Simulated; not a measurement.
# AlPH (quartet): SPW92, PBE, r2SCAN, PBE0, B3LYP, wB97M-V, B2PLYP over vertical spin and charge gaps, cc-pVTZ

Aim: run AlPH (quartet) with these functionals over vertical spin and charge gaps, and hold them against the top wave-function level at the same points.

The runs use an electronic-structure code, Gaussian basis; cc-pVTZ, all electrons in the functionals, frozen cores in the correlation of double hybrids and RPA.

To be run: SPW92, PBE, r2SCAN, PBE0, B3LYP, wB97M-V, B2PLYP, at charge 0, quartet; charge 0, doublet; charge 0, sextet; charge 1, triplet; charge 1, quintet (not every functional at every point).

14 further runs of the same task are left out: 11 for a known fault of the program, 3 set aside as unsound or not needed.

## Step 1: The system

The geometry is a PBE0/def2-TZVP stationary point (not a proven minimum).

3 atoms, charge 0, spin multiplicity 4.

Atoms are counted from 1 here; the program's logs count them from 0.

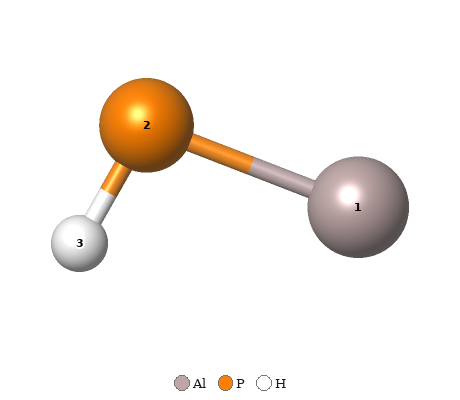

The structure; aluminium light grey, phosphorus orange, hydrogen white; atoms are numbered from 1 in the order of the file.

No dispersion term is added; wB97M-V holds VV10 nonlocal correlation. B3LYP takes the VWN-RPA correlation.

The geometry shown and the zero of energy belong to the point charge 0, quartet. The yardstick, UCCSDT(Q), and other wave-function levels (R restricted, U unrestricted, valence and pair active spaces) come from earlier runs.

## Step 2: SPW92, charge 0, quartet

File in.yaml:

```yaml
crystal:
  periodic: [false, false, false]
  atoms:
    - {symbol: Al, position_ang: [0.000000, 0.034843, 1.300562]}
    - {symbol: P, position_ang: [0.000000, -0.073644, -1.088657]}
    - {symbol: H, position_ang: [0.000000, 1.330368, -1.360548]}
basis:
  gaussian: {orbitals: cc-pVTZ}
magnetization: {spin_polarized: true, initial_magnetization: 3}
hamiltonian: {xc: {name: SPW92}}
```

Run with:

```sh
> dft run in.yaml --threads 1 --pin off --events-out ev --progress --plain --max-ram 2816MiB --backend cpu
```

Output, shortened:

```text
Functional definition: SPW92
  name "SPW92"
  cite "Dirac, Proc. Camb. Phil. Soc. 26, 376 (1930) doi:10.1017/S0305004100016108"
  cite "Slater, Phys. Rev. 81, 385 (1951) doi:10.1103/PhysRev.81.385"
  cite "Perdew & Wang, Phys. Rev. B 45, 13244 (1992) doi:10.1103/PhysRevB.45.13244"
[...]
598 factors; their error is unknown
[...]
mean field -15835.70112432 eV, -581.9512824951 hartree, gradient 2.0e-6 eV, S^2 3.752339; 4 other end points of the search recorded, 0 dependent functions left out
reference -15835.70115251 eV, -581.9512835309 hartree; 16, 13 occupied and 66, 69 virtual orbitals, 598 factors
Total energy: -15835.70115251 eV, -581.9512835309 hartree
```

It took 1.8 s on 1 thread of AMD EPYC 7R13, shared host.

From the report: ⟨S²⟩ of the determinant 3.752 (pure quartet: 3.75).

## Step 3: SPW92, charge 1, quintet

Edit in.yaml of step 2 so:

```diff
@@ -8,3 +8,4 @@
   gaussian: {orbitals: cc-pVTZ}
-magnetization: {spin_polarized: true, initial_magnetization: 3}
+total_charge: 1
+magnetization: {spin_polarized: true, initial_magnetization: 4}
 hamiltonian: {xc: {name: SPW92}}
```

Launched as before.

Output, shortened:

```text
Functional definition: SPW92
  name "SPW92"
  cite "Dirac, Proc. Camb. Phil. Soc. 26, 376 (1930) doi:10.1017/S0305004100016108"
  cite "Slater, Phys. Rev. 81, 385 (1951) doi:10.1103/PhysRev.81.385"
  cite "Perdew & Wang, Phys. Rev. B 45, 13244 (1992) doi:10.1103/PhysRevB.45.13244"
[...]
598 factors; their error is unknown
[...]
mean field -15825.43115490 eV, -581.5738680799 hartree, gradient 1.6e-5 eV, S^2 6.001666; 4 other end points of the search recorded, 0 dependent functions left out
reference -15825.43118394 eV, -581.5738691474 hartree; 16, 12 occupied and 66, 70 virtual orbitals, 598 factors
Total energy: -15825.43118394 eV, -581.5738691474 hartree
```

It took 1.7 s on 1 thread of AMD EPYC 7R13, shared host.

From the report: ⟨S²⟩ of the determinant 6.002 (pure quintet: 6.00).

From charge 0, quartet: +10.270 eV.

## Step 4: PBE, charge 0, quartet

Edit in.yaml of step 3 so:

```diff
@@ -8,4 +8,4 @@
   gaussian: {orbitals: cc-pVTZ}
-total_charge: 1
-magnetization: {spin_polarized: true, initial_magnetization: 4}
-hamiltonian: {xc: {name: SPW92}}
+magnetization: {spin_polarized: true, initial_magnetization: 3}
+hamiltonian: {xc: {name: PBE}}
+output: {orbitals: {seedname: orbitals}}
```

The command is unchanged.

Output, shortened:

```text
Functional definition: PBE
  name "PBE"
  cite "Perdew, Burke & Ernzerhof, Phys. Rev. Lett. 77, 3865 (1996) doi:10.1103/PhysRevLett.77.3865"
  parent pbe
[...]
598 factors; their error is unknown
[...]
mean field -15891.11285057 eV, -583.9876258752 hartree, gradient 1.3e-5 eV, S^2 3.755765; 4 other end points of the search recorded, 0 dependent functions left out
reference -15891.11288493 eV, -583.9876271381 hartree; 16, 13 occupied and 66, 69 virtual orbitals, 598 factors
Total energy: -15891.11288493 eV, -583.9876271381 hartree
```

Run time: 3.7 s. Hardware: 1 thread of AMD EPYC 7R13, shared host.

From the report: ⟨S²⟩ of the determinant 3.756 (pure quartet: 3.75).

## Step 5: PBE, charge 0, doublet

Edit in.yaml of step 4 so:

```diff
@@ -8,3 +8,3 @@
   gaussian: {orbitals: cc-pVTZ}
-magnetization: {spin_polarized: true, initial_magnetization: 3}
+magnetization: {spin_polarized: true, initial_magnetization: 1}
 hamiltonian: {xc: {name: PBE}}
```

Same command.

Output, shortened:

```text
Functional definition: PBE
  name "PBE"
  cite "Perdew, Burke & Ernzerhof, Phys. Rev. Lett. 77, 3865 (1996) doi:10.1103/PhysRevLett.77.3865"
  parent pbe
[...]
598 factors; their error is unknown
[...]
mean field -15892.78337654 eV, -584.0490165723 hartree, gradient 6.9e-6 eV, S^2 0.766744; 13 other end points of the search recorded, 0 dependent functions left out
reference -15892.78340728 eV, -584.0490177020 hartree; 15, 14 occupied and 67, 68 virtual orbitals, 598 factors
Total energy: -15892.78340728 eV, -584.0490177020 hartree
```

Run time: 10 s. Hardware: 1 thread of AMD EPYC 7R13, shared host.

From the report: ⟨S²⟩ of the determinant 0.767 (pure doublet: 0.75).

From charge 0, quartet: -1.671 eV.

## Step 6: PBE, charge 0, sextet

Edit in.yaml of step 5 so:

```diff
@@ -8,3 +8,3 @@
   gaussian: {orbitals: cc-pVTZ}
-magnetization: {spin_polarized: true, initial_magnetization: 1}
+magnetization: {spin_polarized: true, initial_magnetization: 5}
 hamiltonian: {xc: {name: PBE}}
```

Same command.

Output, shortened:

```text
Functional definition: PBE
  name "PBE"
  cite "Perdew, Burke & Ernzerhof, Phys. Rev. Lett. 77, 3865 (1996) doi:10.1103/PhysRevLett.77.3865"
  parent pbe
[...]
598 factors; their error is unknown
[...]
mean field -15886.86377662 eV, -583.8314752877 hartree, gradient 4.6e-5 eV, S^2 8.753848; 3 other end points of the search recorded, 0 dependent functions left out
reference -15886.86381054 eV, -583.8314765344 hartree; 17, 12 occupied and 65, 70 virtual orbitals, 598 factors
Total energy: -15886.86381054 eV, -583.8314765344 hartree
```

Wall time 2.5 s (1 thread of AMD EPYC 7R13, shared host).

From the report: ⟨S²⟩ of the determinant 8.754 (pure sextet: 8.75).

From charge 0, quartet: +4.249 eV.

## Step 7: PBE, charge 1, triplet

Edit in.yaml of step 6 so:

```diff
@@ -8,3 +8,4 @@
   gaussian: {orbitals: cc-pVTZ}
-magnetization: {spin_polarized: true, initial_magnetization: 5}
+total_charge: 1
+magnetization: {spin_polarized: true, initial_magnetization: 2}
 hamiltonian: {xc: {name: PBE}}
```

Launched as before.

Output, shortened:

```text
Functional definition: PBE
  name "PBE"
  cite "Perdew, Burke & Ernzerhof, Phys. Rev. Lett. 77, 3865 (1996) doi:10.1103/PhysRevLett.77.3865"
  parent pbe
[...]
598 factors; their error is unknown
[...]
mean field -15885.18059121 eV, -583.7696193647 hartree, gradient 8.1e-5 eV, S^2 2.009586; 0 other end points of the search recorded, 0 dependent functions left out
reference -15885.18062552 eV, -583.7696206258 hartree; 15, 13 occupied and 67, 69 virtual orbitals, 598 factors
Total energy: -15885.18062552 eV, -583.7696206258 hartree
```

Wall time 1.9 s (1 thread of AMD EPYC 7R13, shared host).

From the report: ⟨S²⟩ of the determinant 2.010 (pure triplet: 2.00).

From charge 0, quartet: +5.932 eV.

## Step 8: PBE, charge 1, quintet

Edit in.yaml of step 7 so:

```diff
@@ -9,3 +9,3 @@
 total_charge: 1
-magnetization: {spin_polarized: true, initial_magnetization: 2}
+magnetization: {spin_polarized: true, initial_magnetization: 4}
 hamiltonian: {xc: {name: PBE}}
```

The command is unchanged.

Output, shortened:

```text
Functional definition: PBE
  name "PBE"
  cite "Perdew, Burke & Ernzerhof, Phys. Rev. Lett. 77, 3865 (1996) doi:10.1103/PhysRevLett.77.3865"
  parent pbe
[...]
598 factors; their error is unknown
[...]
mean field -15881.04951686 eV, -583.6178051826 hartree, gradient 4.6e-6 eV, S^2 6.003044; 4 other end points of the search recorded, 0 dependent functions left out
reference -15881.04955381 eV, -583.6178065405 hartree; 16, 12 occupied and 66, 70 virtual orbitals, 598 factors
Total energy: -15881.04955381 eV, -583.6178065405 hartree
```

Run time: 2.8 s. Hardware: 1 thread of AMD EPYC 7R13, shared host.

From the report: ⟨S²⟩ of the determinant 6.003 (pure quintet: 6.00).

From charge 0, quartet: +10.063 eV.

## Step 9: r2SCAN, charge 0, quartet

File in.yaml:

```yaml
crystal:
  periodic: [false, false, false]
  atoms:
    - {symbol: Al, position_ang: [0.000000, 0.034843, 1.300562]}
    - {symbol: P, position_ang: [0.000000, -0.073644, -1.088657]}
    - {symbol: H, position_ang: [0.000000, 1.330368, -1.360548]}
basis:
  gaussian: {orbitals: cc-pVTZ}
magnetization: {spin_polarized: true, initial_magnetization: 3}
hamiltonian: {xc: {name: r2SCAN}}
output: {forces: true}
```

Launched as before.

Output:

```text
Functional definition: r2SCAN
  name "r2SCAN"
  cite "Furness, Kaplan, Ning, Perdew & Sun, J. Phys. Chem. Lett. 11, 8208 (2020) doi:10.1021/acs.jpclett.0c02405"
  cite "Furness, Kaplan, Ning, Perdew & Sun, J. Phys. Chem. Lett. 11, 9248 (2020) doi:10.1021/acs.jpclett.0c03077"
  parent r2scan
  parameter k0 = 0.174
  parameter k1 = 0.065
  parameter a1 = 4.9479
  exchange = r2scan_x(k0 = k0, k1 = k1, a1 = a1)
  correlation = r2scan_c
598 factors; their error is unknown
mean field evaluation 1: about -15896.6063 eV, gradient 1.1e1 eV
mean field evaluation 2: about -15894.6906 eV, gradient 1.7e1 eV
mean field evaluation 4: about -15897.7262 eV, gradient 1.1e0 eV
mean field evaluation 8: about -15897.7243 eV, gradient 5.1e-2 eV
mean field evaluation 16: about -15897.7243 eV, gradient 8.6e-5 eV
mean field evaluation 32: about -15897.4875 eV, gradient 3.6e-1 eV
mean field -15897.72431810 eV, -584.2305928255 hartree, gradient 1.3e-5 eV, S^2 3.762768; 4 other end points of the search recorded, 0 dependent functions left out
the calculation of the forces begins
reference -15897.72433124 eV, -584.2305933084 hartree; 16, 13 occupied and 66, 69 virtual orbitals, 598 factors
Total energy: -15897.72433124 eV, -584.2305933084 hartree
Atom 0 at     0.000000     0.034843     1.300562 Å, force     0.000000    -0.003328     0.013080 eV/Å
Atom 1 at     0.000000    -0.073644    -1.088657 Å, force     0.000000    -0.065968     0.007012 eV/Å
Atom 2 at     0.000000     1.330368    -1.360548 Å, force    -0.000000     0.069296    -0.020093 eV/Å
Dipole moment:     0.000000     0.105164     0.035441 e Å
```

Wall time 8 s (1 thread of AMD EPYC 7R13, shared host).

From the report: ⟨S²⟩ of the determinant 3.763 (pure quartet: 3.75).

## Step 10: r2SCAN, charge 0, doublet

Edit in.yaml of step 9 so:

```diff
@@ -8,4 +8,3 @@
   gaussian: {orbitals: cc-pVTZ}
-magnetization: {spin_polarized: true, initial_magnetization: 3}
+magnetization: {spin_polarized: true, initial_magnetization: 1}
 hamiltonian: {xc: {name: r2SCAN}}
-output: {forces: true}
```

The command is unchanged.

Output, shortened:

```text
Functional definition: r2SCAN
  name "r2SCAN"
  cite "Furness, Kaplan, Ning, Perdew & Sun, J. Phys. Chem. Lett. 11, 8208 (2020) doi:10.1021/acs.jpclett.0c02405"
  cite "Furness, Kaplan, Ning, Perdew & Sun, J. Phys. Chem. Lett. 11, 9248 (2020) doi:10.1021/acs.jpclett.0c03077"
  parent r2scan
[...]
598 factors; their error is unknown
[...]
mean field -15899.23717943 eV, -584.2861894541 hartree, gradient 7.3e-6 eV, S^2 0.811022; 13 other end points of the search recorded, 0 dependent functions left out
reference -15899.23719170 eV, -584.2861899049 hartree; 15, 14 occupied and 67, 68 virtual orbitals, 598 factors
Total energy: -15899.23719170 eV, -584.2861899049 hartree
```

Wall time 20 s (1 thread of AMD EPYC 7R13, shared host).

From the report: ⟨S²⟩ of the determinant 0.811 (pure doublet: 0.75).

From charge 0, quartet: -1.513 eV.

## Step 11: r2SCAN, charge 0, sextet

Edit in.yaml of step 10 so:

```diff
@@ -8,3 +8,3 @@
   gaussian: {orbitals: cc-pVTZ}
-magnetization: {spin_polarized: true, initial_magnetization: 1}
+magnetization: {spin_polarized: true, initial_magnetization: 5}
 hamiltonian: {xc: {name: r2SCAN}}
```

Launched as before.

Output, shortened:

```text
Functional definition: r2SCAN
  name "r2SCAN"
  cite "Furness, Kaplan, Ning, Perdew & Sun, J. Phys. Chem. Lett. 11, 8208 (2020) doi:10.1021/acs.jpclett.0c02405"
  cite "Furness, Kaplan, Ning, Perdew & Sun, J. Phys. Chem. Lett. 11, 9248 (2020) doi:10.1021/acs.jpclett.0c03077"
  parent r2scan
[...]
598 factors; their error is unknown
[...]
mean field -15893.79348185 eV, -584.0861372580 hartree, gradient 2.7e-5 eV, S^2 8.758316; 0 other end points of the search recorded, 0 dependent functions left out
reference -15893.79349472 eV, -584.0861377310 hartree; 17, 12 occupied and 65, 70 virtual orbitals, 598 factors
Total energy: -15893.79349472 eV, -584.0861377310 hartree
```

It took 3.2 s on 1 thread of AMD EPYC 7R13, shared host.

From the report: ⟨S²⟩ of the determinant 8.758 (pure sextet: 8.75).

From charge 0, quartet: +3.931 eV.

## Step 12: r2SCAN, charge 1, triplet

Edit in.yaml of step 11 so:

```diff
@@ -8,3 +8,5 @@
   gaussian: {orbitals: cc-pVTZ}
-magnetization: {spin_polarized: true, initial_magnetization: 5}
+total_charge: 1
+magnetization: {spin_polarized: true, initial_magnetization: 2}
 hamiltonian: {xc: {name: r2SCAN}}
+output: {forces: true}
```

Launched as before.

Output:

```text
Functional definition: r2SCAN
  name "r2SCAN"
  cite "Furness, Kaplan, Ning, Perdew & Sun, J. Phys. Chem. Lett. 11, 8208 (2020) doi:10.1021/acs.jpclett.0c02405"
  cite "Furness, Kaplan, Ning, Perdew & Sun, J. Phys. Chem. Lett. 11, 9248 (2020) doi:10.1021/acs.jpclett.0c03077"
  parent r2scan
  parameter k0 = 0.174
  parameter k1 = 0.065
  parameter a1 = 4.9479
  exchange = r2scan_x(k0 = k0, k1 = k1, a1 = a1)
  correlation = r2scan_c
598 factors; their error is unknown
mean field evaluation 1: about -15886.6593 eV, gradient 2.3e1 eV
mean field evaluation 2: about -15850.8391 eV, gradient 5.7e1 eV
mean field evaluation 4: about -15891.3991 eV, gradient 5.3e0 eV
mean field evaluation 8: about -15891.6707 eV, gradient 1.4e-1 eV
mean field evaluation 16: about -15891.6709 eV, gradient 2.1e-4 eV
mean field -15891.67085529 eV, -584.0081321705 hartree, gradient 8.2e-5 eV, S^2 2.023008; 0 other end points of the search recorded, 0 dependent functions left out
the calculation of the forces begins
reference -15891.67086901 eV, -584.0081326746 hartree; 15, 13 occupied and 67, 69 virtual orbitals, 598 factors
Total energy: -15891.67086901 eV, -584.0081326746 hartree
Atom 0 at     0.000000     0.034843     1.300562 Å, force    -0.000000     0.147204     0.121534 eV/Å
Atom 1 at     0.000000    -0.073644    -1.088657 Å, force     0.000000    -0.183131    -0.355677 eV/Å
Atom 2 at     0.000000     1.330368    -1.360548 Å, force     0.000000     0.035927     0.234143 eV/Å
Dipole moment:     0.000000     0.110764     0.663707 e Å
```

Wall time 3.5 s (1 thread of AMD EPYC 7R13, shared host).

From the report: ⟨S²⟩ of the determinant 2.023 (pure triplet: 2.00).

From charge 0, quartet: +6.053 eV.

## Step 13: r2SCAN, charge 1, quintet

Edit in.yaml of step 12 so:

```diff
@@ -9,4 +9,3 @@
 total_charge: 1
-magnetization: {spin_polarized: true, initial_magnetization: 2}
+magnetization: {spin_polarized: true, initial_magnetization: 4}
 hamiltonian: {xc: {name: r2SCAN}}
-output: {forces: true}
```

Same command.

Output, shortened:

```text
Functional definition: r2SCAN
  name "r2SCAN"
  cite "Furness, Kaplan, Ning, Perdew & Sun, J. Phys. Chem. Lett. 11, 8208 (2020) doi:10.1021/acs.jpclett.0c02405"
  cite "Furness, Kaplan, Ning, Perdew & Sun, J. Phys. Chem. Lett. 11, 9248 (2020) doi:10.1021/acs.jpclett.0c03077"
  parent r2scan
[...]
598 factors; their error is unknown
[...]
mean field -15887.85355911 eV, -583.8678491235 hartree, gradient 3.2e-6 eV, S^2 6.006354; 4 other end points of the search recorded, 0 dependent functions left out
reference -15887.85357334 eV, -583.8678496462 hartree; 16, 12 occupied and 66, 70 virtual orbitals, 598 factors
Total energy: -15887.85357334 eV, -583.8678496462 hartree
```

Run time: 7.5 s. Hardware: 1 thread of AMD EPYC 7R13, shared host.

From the report: ⟨S²⟩ of the determinant 6.006 (pure quintet: 6.00).

From charge 0, quartet: +9.871 eV.

## Step 14: PBE0, charge 0, quartet

Edit in.yaml of step 13 so:

```diff
@@ -8,4 +8,4 @@
   gaussian: {orbitals: cc-pVTZ}
-total_charge: 1
-magnetization: {spin_polarized: true, initial_magnetization: 4}
-hamiltonian: {xc: {name: r2SCAN}}
+magnetization: {spin_polarized: true, initial_magnetization: 3}
+hamiltonian: {xc: {name: PBE0}}
+output: {forces: true, orbitals: {seedname: orbitals}}
```

The command is unchanged.

Output, shortened:

```text
Functional definition: PBE0
  name "PBE0"
  cite "Adamo & Barone, J. Chem. Phys. 110, 6158 (1999) doi:10.1063/1.478522"
  cite "Perdew, Burke & Ernzerhof, Phys. Rev. Lett. 77, 3865 (1996) doi:10.1103/PhysRevLett.77.3865"
  parent pbe
[...]
629 factors; their error is unknown
[...]
mean field -15892.54539750 eV, -584.0402710039 hartree, gradient 1.1e-5 eV, S^2 3.760433; 1 other end points of the search recorded, 0 dependent functions left out
[...]
reference -15892.54542337 eV, -584.0402719547 hartree; 16, 13 occupied and 66, 69 virtual orbitals, 629 factors
Total energy: -15892.54542337 eV, -584.0402719547 hartree
Atom 0 at     0.000000     0.034843     1.300562 Å, force    -0.000000     0.004641     0.048239 eV/Å
Atom 1 at     0.000000    -0.073644    -1.088657 Å, force     0.000000    -0.056095    -0.042445 eV/Å
Atom 2 at     0.000000     1.330368    -1.360548 Å, force    -0.000000     0.051454    -0.005794 eV/Å
Dipole moment:     0.000000     0.106079     0.006563 e Å
```

Run time: 2.9 s. Hardware: 1 thread of AMD EPYC 7R13, shared host.

From the report: ⟨S²⟩ of the determinant 3.760 (pure quartet: 3.75).

## Step 15: PBE0, charge 0, doublet

Edit in.yaml of step 14 so:

```diff
@@ -8,4 +8,4 @@
   gaussian: {orbitals: cc-pVTZ}
-magnetization: {spin_polarized: true, initial_magnetization: 3}
+magnetization: {spin_polarized: true, initial_magnetization: 1}
 hamiltonian: {xc: {name: PBE0}}
-output: {forces: true, orbitals: {seedname: orbitals}}
+output: {orbitals: {seedname: orbitals}}
```

Launched as before.

Output, shortened:

```text
Functional definition: PBE0
  name "PBE0"
  cite "Adamo & Barone, J. Chem. Phys. 110, 6158 (1999) doi:10.1063/1.478522"
  cite "Perdew, Burke & Ernzerhof, Phys. Rev. Lett. 77, 3865 (1996) doi:10.1103/PhysRevLett.77.3865"
  parent pbe
[...]
629 factors; their error is unknown
[...]
mean field -15894.15679142 eV, -584.0994886383 hartree, gradient 7.1e-6 eV, S^2 0.758170; 10 other end points of the search recorded, 0 dependent functions left out
reference -15894.15681448 eV, -584.0994894857 hartree; 15, 14 occupied and 67, 68 virtual orbitals, 629 factors
Total energy: -15894.15681448 eV, -584.0994894857 hartree
```

Run time: 14 s. Hardware: 1 thread of AMD EPYC 7R13, shared host.

From the report: ⟨S²⟩ of the determinant 0.758 (pure doublet: 0.75).

From charge 0, quartet: -1.611 eV.

## Step 16: PBE0, charge 0, sextet

Edit in.yaml of step 15 so:

```diff
@@ -8,3 +8,3 @@
   gaussian: {orbitals: cc-pVTZ}
-magnetization: {spin_polarized: true, initial_magnetization: 1}
+magnetization: {spin_polarized: true, initial_magnetization: 5}
 hamiltonian: {xc: {name: PBE0}}
```

Same command.

Output, shortened:

```text
Functional definition: PBE0
  name "PBE0"
  cite "Adamo & Barone, J. Chem. Phys. 110, 6158 (1999) doi:10.1063/1.478522"
  cite "Perdew, Burke & Ernzerhof, Phys. Rev. Lett. 77, 3865 (1996) doi:10.1103/PhysRevLett.77.3865"
  parent pbe
[...]
629 factors; their error is unknown
[...]
mean field -15888.43530707 eV, -583.8892279665 hartree, gradient 2.1e-5 eV, S^2 8.755292; 0 other end points of the search recorded, 0 dependent functions left out
reference -15888.43533245 eV, -583.8892288991 hartree; 17, 12 occupied and 65, 70 virtual orbitals, 629 factors
Total energy: -15888.43533245 eV, -583.8892288991 hartree
```

Run time: 1.7 s. Hardware: 1 thread of AMD EPYC 7R13, shared host.

From the report: ⟨S²⟩ of the determinant 8.755 (pure sextet: 8.75).

From charge 0, quartet: +4.110 eV.

## Step 17: PBE0, charge 1, triplet

Edit in.yaml of step 16 so:

```diff
@@ -8,4 +8,5 @@
   gaussian: {orbitals: cc-pVTZ}
-magnetization: {spin_polarized: true, initial_magnetization: 5}
+total_charge: 1
+magnetization: {spin_polarized: true, initial_magnetization: 2}
 hamiltonian: {xc: {name: PBE0}}
-output: {orbitals: {seedname: orbitals}}
+output: {forces: true, orbitals: {seedname: orbitals}}
```

Same command.

Output, shortened:

```text
Functional definition: PBE0
  name "PBE0"
  cite "Adamo & Barone, J. Chem. Phys. 110, 6158 (1999) doi:10.1063/1.478522"
  cite "Perdew, Burke & Ernzerhof, Phys. Rev. Lett. 77, 3865 (1996) doi:10.1103/PhysRevLett.77.3865"
  parent pbe
[...]
629 factors; their error is unknown
[...]
mean field -15886.56864495 eV, -583.8206293990 hartree, gradient 9.1e-6 eV, S^2 2.018377; 0 other end points of the search recorded, 0 dependent functions left out
[...]
reference -15886.56867067 eV, -583.8206303442 hartree; 15, 13 occupied and 67, 69 virtual orbitals, 629 factors
Total energy: -15886.56867067 eV, -583.8206303442 hartree
Atom 0 at     0.000000     0.034843     1.300562 Å, force    -0.000000     0.147666     0.268790 eV/Å
Atom 1 at     0.000000    -0.073644    -1.088657 Å, force    -0.000000    -0.189030    -0.491294 eV/Å
Atom 2 at     0.000000     1.330368    -1.360548 Å, force     0.000000     0.041364     0.222503 eV/Å
Dipole moment:     0.000000     0.109038     0.637495 e Å
```

Run time: 3.4 s. Hardware: 1 thread of AMD EPYC 7R13, shared host.

From the report: ⟨S²⟩ of the determinant 2.018 (pure triplet: 2.00).

From charge 0, quartet: +5.977 eV.

(Continued in part 2 of 3.)
